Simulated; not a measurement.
# Sensitivity of the G0W0 gap of Si3N4 (Fd-3m)

Aim: change settings of a G0W0 run on Si3N4 (Fd-3m) and see what moves.

Main program and level: unnamed code; G0W0 on PBE, plane waves, PAW; PAW set soft_1.

## (1) The structure

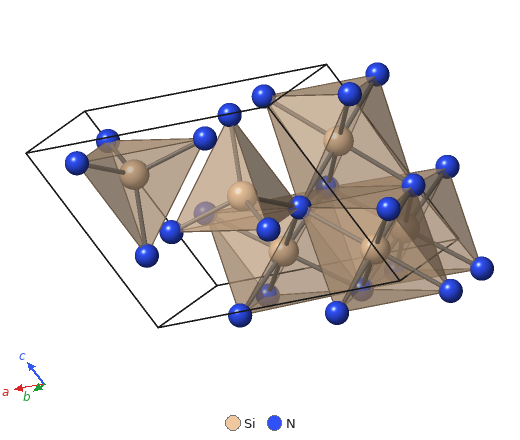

The starting structure, seen from a free direction (silicon light orange, nitrogen blue). Some periodic images of atoms are drawn too.

Structure file:

```cif
data_structure
_symmetry_space_group_name_H-M 'P 1'
_symmetry_Int_Tables_number 1
_cell_length_a 5.5065
_cell_length_b 5.5065
_cell_length_c 5.5065
_cell_angle_alpha 60.000
_cell_angle_beta 60.000
_cell_angle_gamma 60.000
_cell_volume 118.07
loop_
_atom_site_label
_atom_site_type_symbol
_atom_site_fract_x
_atom_site_fract_y
_atom_site_fract_z
_atom_site_occupancy
Si1 Si 0.12500 0.12500 0.62500 1
Si2 Si 0.12500 0.62500 0.12500 1
Si3 Si 0.62500 0.12500 0.12500 1
Si4 Si 0.12500 0.12500 0.12500 1
Si5 Si 0.75000 0.75000 0.75000 1
Si6 Si 0.50000 0.50000 0.50000 1
N7 N 0.36756 0.36756 0.36756 1
N8 N 0.35269 0.88244 0.88244 1
N9 N 0.88244 0.88244 0.35269 1
N10 N 0.88244 0.35269 0.88244 1
N11 N 0.36756 0.36756 0.89731 1
N12 N 0.36756 0.89731 0.36756 1
N13 N 0.88244 0.88244 0.88244 1
N14 N 0.89731 0.36756 0.36756 1
```

The cell and positions are those that the Materials Project relaxed with its own functionals (PBE, PBE+U or r2SCAN), kept fixed. This is not the form that Si3N4 usually takes at ambient conditions.

## (2) The base run: 2×2×2 mesh, 268 empty bands, screening to 100 eV, PAW set soft_1 files

Now the one-shot GW correction: screening in the RPA, then the self-energy of the levels asked for. This step takes PAW set soft_1 files.

input.yaml

```yaml
crystal:
  lattice:
    - [0.0, 3.893718, 3.893718]
    - [3.893718, 0.0, 3.893718]
    - [3.893718, 3.893718, 0.0]
  atoms:
    - { symbol: Si, position: [0.125, 0.125, 0.625] }
    - { symbol: Si, position: [0.125, 0.625, 0.125] }
    - { symbol: Si, position: [0.625, 0.125, 0.125] }
    - { symbol: Si, position: [0.125, 0.125, 0.125] }
    - { symbol: Si, position: [0.75, 0.75, 0.75] }
    - { symbol: Si, position: [0.5, 0.5, 0.5] }
    - { symbol: "N", position: [0.367563, 0.367563, 0.367563] }
    - { symbol: "N", position: [0.352689, 0.882437, 0.882437] }
    - { symbol: "N", position: [0.882437, 0.882437, 0.352689] }
    - { symbol: "N", position: [0.882437, 0.352689, 0.882437] }
    - { symbol: "N", position: [0.367563, 0.367563, 0.897311] }
    - { symbol: "N", position: [0.367563, 0.897311, 0.367563] }
    - { symbol: "N", position: [0.882437, 0.882437, 0.882437] }
    - { symbol: "N", position: [0.897311, 0.367563, 0.367563] }
kpoints:
  mp_grid: { grid: [2, 2, 2] }
hamiltonian:
  xc: pbe
  pseudopotentials: { kind: paw, paw: { folder: soft_1 } }
scf:
  occupations: { method: fixed }
gw:
  n_empty_bands: 268
  ecut_chi: 100
  qp_bands: [v4, c4]
  qp_kpoints: band_edges
  screening: { model: contour_deformation }
```

Command:

```bash
$ dft run input.yaml --threads 2 --pin off --max-ram 92160MiB --backend cuda --events-out ev --progress --plain --runs-dir out --devices 1 --max-vram 13GiB
```

Numbers of over 12 decimals in the logs are rounded to 6 here.

Output:

```text
GPUs: using 1 of 1 available (devices: 1).
Engine: dft, x86_64-unknown-linux-gnu
Pseudopotentials: kind: paw
Pseudopotential: Si, paw, valence charge 4, recommended cutoff 420 eV (normal), soft_1/Si.paw
Pseudopotential: N, paw, valence charge 5, recommended cutoff 420 eV (normal), soft_1/N.paw
Functional definition: PBE
  parameter kappa = 0.804
  parameter beta = 0.066725
  exchange = pbe_x(kappa = kappa, mu = beta*pi^2/3)
  correlation = pbe_c(beta = beta)
device memory: the entry about to start is reckoned to put 1.7 GiB on a device that reports 35.4 GiB free (of which the cap on the GPU budget leaves the run 13.0 GiB)
GPU FFT provider: cuFFT
GPU libraries: cuBLAS 13.8.2, cuFFT 12.4.0, cuSOLVER 12.3.4
Crystal: 14 atoms, lattice volume = 118.066 Å³
Basis set: ecut = 420 eV, 2277 PW (Γ)
Bands: 46, of which v1, the nominal top of the filled ones, is band 32 counted from 1 (31 counted from 0)
Symmetry: 48 space group operations
Space group: Fd-3m (ITA 227), of the structure as read, at distance tolerance 4.9e-5 Å
k-points: 3 of 8
Non-local potential: Si, projectors of the file, l = 0: 2, l = 1: 2, l = 2: 1
Non-local potential: N, projectors of the file, l = 0: 2, l = 1: 2, l = 2: 1
PAW form: soft (Blöchl's): semilocal exchange-correlation on the pseudo side does not see the compensation charge
PAW one-centre angular grid: Si, 110 points (default); XC on 64 Gauss nodes
PAW one-centre angular grid: N, 110 points (default); XC on 64 Gauss nodes
Initial density: superposition of atomic densities (chi_scale 0.1, normalization cell, long waves kept (reshape's long-wave potential 0.00 eV rms))
Initial wavefunctions: pseudopotential atomic-orbital guess
GPU buffer pool allocated for 64000 grid points (all kernels)
GPU transforms: local potential and band sums: pruned to the plane-wave sphere, on 40×40×40
Functional: x = pbe(κ = 0.804, μ = 0.219515), c = pbe(β = 0.066725)
SCF iter   1: F=—  HF=-6907.929516 eV  |F-HF|=—  |Δ(HF+E_count)|=         —  Δρ=1.53e-1  dr2=2.86e1  ethr=3.10e-3  ⟨swp⟩=4.7  Hψ=571  notcnv=0  defer=29
preconditioner: auto → Resta (q_TF=auto, 2.464 Å⁻¹)  ε∞=3.9  [insulator: Δε(μ)=5.373 eV  Ē_g=15.963 eV  n_scr=26 (ndim 8)  ℏωp=27.3 eV  f_vac=0.000  ε∞_Penn≈3.9]
SCF iter   2: F=—  HF=-6899.399720 eV  |F-HF|=—  |Δ(HF+E_count)|=    8.53e0  Δρ=5.13e-2  dr2=2.05e0  ethr=3.10e-3  ⟨swp⟩=4.0  Hψ=367  notcnv=0  defer=30
SCF iter   3: F=—  HF=-6899.108905 eV  |F-HF|=—  |Δ(HF+E_count)|=   2.91e-1  Δρ=2.47e-2  dr2=3.79e-1  ethr=3.10e-3  ⟨swp⟩=3.0  Hψ=186  notcnv=0  defer=34
SCF iter   4: F=—  HF=-6899.107030 eV  |F-HF|=—  |Δ(HF+E_count)|=   1.88e-3  Δρ=1.85e-3  dr2=3.91e-3  ethr=5.93e-4  ⟨swp⟩=2.0  Hψ=127  notcnv=0  defer=34
[...]
NSCF: frozen V_eff on 1 k-points
device memory: the entry about to start is reckoned to put 0.7 GiB on a device that reports 27.9 GiB free (of which the cap on the GPU budget leaves the run 13.0 GiB)
NSCF: frozen V_eff on 1 k-points
SCF converged after 8 iterations
Free energy (F): -6899.110438 eV
Harris-Foulkes:  -6899.110438 eV  (|F-HF|=4.68e-9)
Internal energy: -6899.110438 eV  (E = F + TS)
E sigma→0 (E₀):  -6899.110438 eV
Fermi energy:    10.987221 eV
--- Per-component energies (eV) ---
  E_band       = 274.227904
  E_kinetic    = 1344.792828
  E_local      = -1365.260133  (includes V_loc(G=0)·N_el)
  E_nonlocal   = 397.631507
  E_hartree    = 493.482411
  E_xc         = -831.856947
  E_vxc        = -914.178375  (∫ρ·V_xc dr)
  E_paw        = -4097.066404  (= ΣΔE_a)
  E_vpaw       = -175.729956  (= ΣTr[D̂ρ^β])
  E_aug_tail   = 0.007572  (compensation charges beyond the density's cutoff)
  E_ewald      = -2840.841273
  E_smearing   = -0.000000  (= −TS)
  E_closure    = -0.000000  (closes the sum)
  Σ components = -6899.110438   (vs F -6899.110438, Δ=0.00e0)
--- Band table (eV) ---
  k-point 0: bands = [... 28 lower, 10.8744, 10.9872, 10.9872, 10.9872, 14.3199, 14.3199, 14.3199, 15.8665, ... 10 higher]
  k-point 1: bands = [... 28 lower, 10.5526, 10.5526, 10.6951, 10.6951, 15.9026, 16.7392, 16.7392, 17.2126, ... 10 higher]
  k-point 2: bands = [... 28 lower, 9.9248, 9.9248, 10.6039, 10.6039, 17.6042, 17.6042, 17.9414, 17.9414, ... 10 higher]
--- G₀W₀: contour deformation, 6 samples at zero and on the imaginary axis and 1 off it, 8 q-points, 268 empty bands' worth ---
  eigenvalues of the whole cell's RPA ε∞ on this k-mesh (on a slab, of 1 + 4πα/V) = 6.2225, 6.2225, 6.2225; static W/v taken at q = 0 is 0.160708
  bands read: the sum over 300 bands ends inside a degenerate multiplet in 2 slots, whose members it reads at an even weight; the widest, k=0: bands 300 to 302 (counted from 1) at 1/3 each
  gw.qp_kpoints: band_edges: 3 of 3 stored k-points solved, in 1 pass; an edge of the gap read off the rows below is read off those points alone
    ik  band        ε_KS         Σx   Σc(E_QP)       V_xc       Z   E_QP_lin       E_QP  E_QP is
     0    29     10.8744   -22.3126     3.6128   -18.2072  0.7993    10.3802    10.3818  root
     0    30     10.9872   -22.6892     3.5309   -18.6949  0.8012    10.5225    10.5239  root
     0    31     10.9872   -22.6892     3.5309   -18.6949  0.8012    10.5225    10.5239  root
     0    32     10.9872   -22.6892     3.5309   -18.6949  0.8012    10.5225    10.5239  root
     0    33     14.3199    -8.3543    -4.3583   -13.3680  0.8325    14.9777    14.9753  root
     0    34     14.3199    -8.3543    -4.3583   -13.3680  0.8325    14.9777    14.9753  root
     0    35     14.3199    -8.3543    -4.3583   -13.3680  0.8325    14.9777    14.9753  root
     0    36     15.8665    -9.1754    -4.7276   -14.8524  0.8271    16.8215    16.8160  root
[...]
2    33     17.6042    -7.9161    -5.0052   -13.7898  0.8192    18.4785    18.4726  root
     2    34     17.6042    -7.9161    -5.0052   -13.7898  0.8192    18.4785    18.4726  root
     2    35     17.9414    -8.9824    -4.7161   -14.6343  0.8142    18.8842    18.8772  root
     2    36     17.9414    -8.9824    -4.7161   -14.6343  0.8142    18.8842    18.8772  root
```

Elapsed: 11 s, on 1 × NVIDIA H100 80GB HBM3 (shared by 6 runs) with 2 threads of AMD EPYC 7R13 (Zen 3), shared host; peak memory 1.1 GiB; 6.7 s of CPU time.

The column dr2 measures how far the density is from self-consistency, as an energy; F and HF (Harris–Foulkes) agree once it is small.

Numbers from this step:

- bands summed: 300
- RPA ε∞ on this mesh (eigenvalues): 6.222, 6.222, 6.222
- plane waves in the screening matrix: 283
- q-points in the mesh: 8
- G0W0 gap on the mesh: 4.451 eV
- k of the valence top: 0, 0, 0
- k of the conduction bottom: 0, 0, 0
- starting gap on the mesh: 3.333 eV
- Z at the valence top: 0.8012
- Z at the conduction bottom: 0.8325
- least direct G0W0 gap on the computed points: 4.451 eV

The gap on the mesh goes from 3.33 eV to 4.45 eV, a correction of +1.12 eV. Between the two edge states, bare exchange in place of the xc potential would open the gap by 9.01 eV, and correlation takes back 7.89 eV.

## (3) Variant: norm-conserving files, smooth pair densities

This step: G0W0 on PBE, plane waves, norm-conserving pseudopotentials.

Changes to input.yaml since step 2:

```diff
@@ -24,3 +24,3 @@
   xc: pbe
-  pseudopotentials: { kind: paw, paw: { folder: soft_1 } }
+  pseudopotentials: { kind: nc }
 scf:
@@ -28,4 +28,4 @@
 gw:
-  n_empty_bands: 268
-  ecut_chi: 100
+  n_empty_bands: 191
+  ecut_chi: 80
   qp_bands: [v4, c4]
@@ -33 +33,2 @@
   screening: { model: contour_deformation }
+  pair_densities: pseudo
```

Output:

```text
GPUs: using 1 of 1 available (devices: 1).
[...]
GPU FFT provider: cuFFT
GPU libraries: cuBLAS 13.8.2, cuFFT 12.4.0, cuSOLVER 12.3.4
Crystal: 14 atoms, lattice volume = 118.066 Å³
Basis set: ecut = 1240 eV, 11647 PW (Γ)
Bands: 46, of which v1, the nominal top of the filled ones, is band 32 counted from 1 (31 counted from 0)
Symmetry: 48 space group operations
[...]
k-points: 3 of 8
[...]
GPU buffer pool allocated for 262144 grid points (all kernels)
[...]
SCF iter   1: F=—  HF=-3068.170272 eV  |F-HF|=—  |Δ(HF+E_count)|=         —  Δρ=1.60e-1  dr2=2.99e1  ethr=3.10e-3  ⟨swp⟩=5.3  Hψ=557  notcnv=0  defer=29
[...]
SCF iter   8: F=-3059.183479 eV  HF=-3059.183479 eV  |F-HF|=1.24e-8  |Δ(HF+E_count)|=   3.47e-8  Δρ=3.93e-6  dr2=2.34e-8  ethr=1.56e-10  ⟨swp⟩=20.3  Hψ=947  notcnv=0
SCF 1 converged in 8 iterations: F = -3059.183479 eV  dr2 = 2.34e-8
[...]
0    29     10.8911   -21.6587     3.8153   -17.5769  0.8009    10.6242    10.6247  root
     0    30     11.0100   -21.7321     3.7490   -17.7189  0.8027    10.7453    10.7458  root
     0    31     11.0100   -21.7321     3.7490   -17.7189  0.8027    10.7453    10.7458  root
     0    32     11.0100   -21.7321     3.7490   -17.7189  0.8027    10.7453    10.7458  root
     0    33     14.3298    -6.4880    -4.2762   -11.3615  0.8323    14.9291    14.9271  root
     0    34     14.3298    -6.4880    -4.2762   -11.3615  0.8323    14.9291    14.9271  root
     0    35     14.3298    -6.4880    -4.2762   -11.3615  0.8323    14.9291    14.9271  root
     0    36     15.8730    -7.1587    -4.6334   -12.6978  0.8274    16.7837    16.7787  root
[...]
2    33     17.6145    -6.3692    -4.8985   -12.0798  0.8191    18.4318    18.4266  root
     2    34     17.6145    -6.3692    -4.8985   -12.0798  0.8191    18.4318    18.4266  root
     2    35     17.9498    -7.7104    -4.5769   -13.2927  0.8145    18.9634    18.9551  root
     2    36     17.9498    -7.7104    -4.5769   -13.2927  0.8145    18.9634    18.9551  root
[key lines of the parts left out:]
SCF converged after 8 iterations
Free energy (F): -3059.183479 eV
Fermi energy:    11.009969 eV
```

Elapsed: 8.9 s, on 1 × NVIDIA H100 80GB HBM3 (shared by 6 runs) with 2 threads; peak memory 1.2 GiB; 8.9 s of CPU time.

The G0W0 gap on the mesh is 4.181 eV.

Against the base:

| setting | base | variant |
| --- | --- | --- |
| files | PAW set soft_1 | norm-conserving |
| empty bands | 268 | 191 |
| screening cutoff (eV) | 100 | 80 |
| pair densities | - | pseudo |

| quantity | variant | base |
| --- | --- | --- |
| starting gap on the mesh | 3.320 | 3.333 |
| G0W0 gap on the mesh | 4.181 | 4.451 |
| least direct G0W0 gap on the computed points | 4.181 | 4.451 |
| Z at the valence top | 0.803 | 0.801 |
| Z at the conduction bottom | 0.832 | 0.832 |

## (4) Variant: wider window of levels

This step: G0W0 on PBE, plane waves, PAW; PAW set soft_1.

Changes to input.yaml since step 3:

```diff
@@ -24,3 +24,3 @@
   xc: pbe
-  pseudopotentials: { kind: nc }
+  pseudopotentials: { kind: paw, paw: { folder: soft_1 } }
 scf:
@@ -28,7 +28,6 @@
 gw:
-  n_empty_bands: 191
-  ecut_chi: 80
-  qp_bands: [v4, c4]
-  qp_kpoints: band_edges
+  n_empty_bands: 268
+  ecut_chi: 100
+  qp_bands: [v8, c6]
+  qp_kpoints: [[0, 0, 0]]
   screening: { model: contour_deformation }
-  pair_densities: pseudo
```

Output:

```text
GPUs: using 1 of 1 available (devices: 1).
[...]
GPU FFT provider: cuFFT
GPU libraries: cuBLAS 13.8.2, cuFFT 12.4.0, cuSOLVER 12.3.4
Crystal: 14 atoms, lattice volume = 118.066 Å³
Basis set: ecut = 420 eV, 2277 PW (Γ)
Bands: 46, of which v1, the nominal top of the filled ones, is band 32 counted from 1 (31 counted from 0)
Symmetry: 48 space group operations
[...]
k-points: 3 of 8
[...]
GPU buffer pool allocated for 64000 grid points (all kernels)
[...]
SCF iter   1: F=—  HF=-6907.929516 eV  |F-HF|=—  |Δ(HF+E_count)|=         —  Δρ=1.53e-1  dr2=2.86e1  ethr=3.10e-3  ⟨swp⟩=4.7  Hψ=571  notcnv=0  defer=29
[...]
SCF iter   8: F=-6899.110438 eV  HF=-6899.110438 eV  |F-HF|=4.68e-9  |Δ(HF+E_count)|=   1.35e-7  Δρ=2.23e-6  dr2=4.41e-9  ethr=1.56e-10  ⟨swp⟩=17.0  Hψ=821  notcnv=0
SCF 1 converged in 8 iterations: F = -6899.110438 eV  dr2 = 4.41e-9
[...]
0    26     10.2548   -22.0999     3.6728   -17.8815  0.7980     9.7071     9.7092  root
     0    27     10.8744   -22.3126     3.6128   -18.2072  0.7993    10.3802    10.3818  root
     0    28     10.8744   -22.3126     3.6128   -18.2072  0.7993    10.3802    10.3818  root
     0    29     10.8744   -22.3126     3.6128   -18.2072  0.7993    10.3802    10.3818  root
     0    30     10.9872   -22.6892     3.5309   -18.6949  0.8012    10.5225    10.5239  root
     0    31     10.9872   -22.6892     3.5309   -18.6949  0.8012    10.5225    10.5239  root
     0    32     10.9872   -22.6892     3.5309   -18.6949  0.8012    10.5225    10.5239  root
     0    33     14.3199    -8.3543    -4.3583   -13.3680  0.8325    14.9777    14.9753  root
     0    34     14.3199    -8.3543    -4.3583   -13.3680  0.8325    14.9777    14.9753  root
     0    35     14.3199    -8.3543    -4.3583   -13.3680  0.8325    14.9777    14.9753  root
     0    36     15.8665    -9.1754    -4.7276   -14.8524  0.8271    16.8215    16.8160  root
     0    37     16.9413   -11.0736    -4.8827   -17.0877  0.8182    18.0811    18.0726  root
     0    38     17.7926   -10.5049    -4.9162   -16.4324  0.8203    18.8111    18.8040  root
[key lines of the parts left out:]
SCF converged after 8 iterations
Free energy (F): -6899.110438 eV
Fermi energy:    10.987221 eV
```

Run time: 6 s. Hardware: 1 × NVIDIA H100 80GB HBM3 (shared by 6 runs) with 2 threads; peak memory 1.1 GiB; 5.3 s of CPU time.

Absolute levels on the run's own zero. QP, by row:

| k index | band | KS (eV) | Sigma_x (eV) | Sigma_c (eV) | Vxc (eV) | Z | QP linearised (eV) | QP (eV) | source | doubts |
| --- | --- | --- | --- | --- | --- | --- | --- | --- | --- | --- |
| 0 | 25 | 10.25 | -22.1 | 3.673 | -17.88 | 0.798 | 9.707 | 9.709 | root |  |
| 0 | 26 | 10.25 | -22.1 | 3.673 | -17.88 | 0.798 | 9.707 | 9.709 | root |  |
| 0 | 27 | 10.87 | -22.31 | 3.613 | -18.21 | 0.7993 | 10.38 | 10.38 | root |  |
| 0 | 28 | 10.87 | -22.31 | 3.613 | -18.21 | 0.7993 | 10.38 | 10.38 | root |  |
| 0 | 29 | 10.87 | -22.31 | 3.613 | -18.21 | 0.7993 | 10.38 | 10.38 | root |  |
| 0 | 30 | 10.99 | -22.69 | 3.531 | -18.69 | 0.8012 | 10.52 | 10.52 | root |  |
| 0 | 31 | 10.99 | -22.69 | 3.531 | -18.69 | 0.8012 | 10.52 | 10.52 | root |  |
| 0 | 32 | 10.99 | -22.69 | 3.531 | -18.69 | 0.8012 | 10.52 | 10.52 | root |  |
| 0 | 33 | 14.32 | -8.354 | -4.358 | -13.37 | 0.8325 | 14.98 | 14.98 | root |  |
| 0 | 34 | 14.32 | -8.354 | -4.358 | -13.37 | 0.8325 | 14.98 | 14.98 | root |  |
| 0 | 35 | 14.32 | -8.354 | -4.358 | -13.37 | 0.8325 | 14.98 | 14.98 | root |  |
| 0 | 36 | 15.87 | -9.175 | -4.728 | -14.85 | 0.8271 | 16.82 | 16.82 | root |  |
| 0 | 37 | 16.94 | -11.07 | -4.883 | -17.09 | 0.8182 | 18.08 | 18.07 | root |  |
| 0 | 38 | 17.79 | -10.5 | -4.916 | -16.43 | 0.8203 | 18.81 | 18.8 | root |  |

Against the base:

| setting | base | variant |
| --- | --- | --- |
| levels asked | v4 to c4 | v8 to c6 |
| points asked | band edges | [[0, 0, 0]] |

(Continued in part 2 of 2.)

[Paths, hosts, dates, memory and timing lines, banners, echoed tables and standing remarks are left out of the program output.]

[Logs are printed without paths, hosts, clocks, repeated set-up lines and the standing remarks that a program may print on its own settings, such as how far it seeks lower states.]

[Runs of the session that timed out or met a known fault of the program may be left out.]

[Cells called generated may have been cut or substituted from an entry of the Crystallography Open Database or the Materials Project.]

[Hosts, paths, dates, database ids (printed as entryN), source tags and the programs' standing remarks are cut or masked in the printed files.]
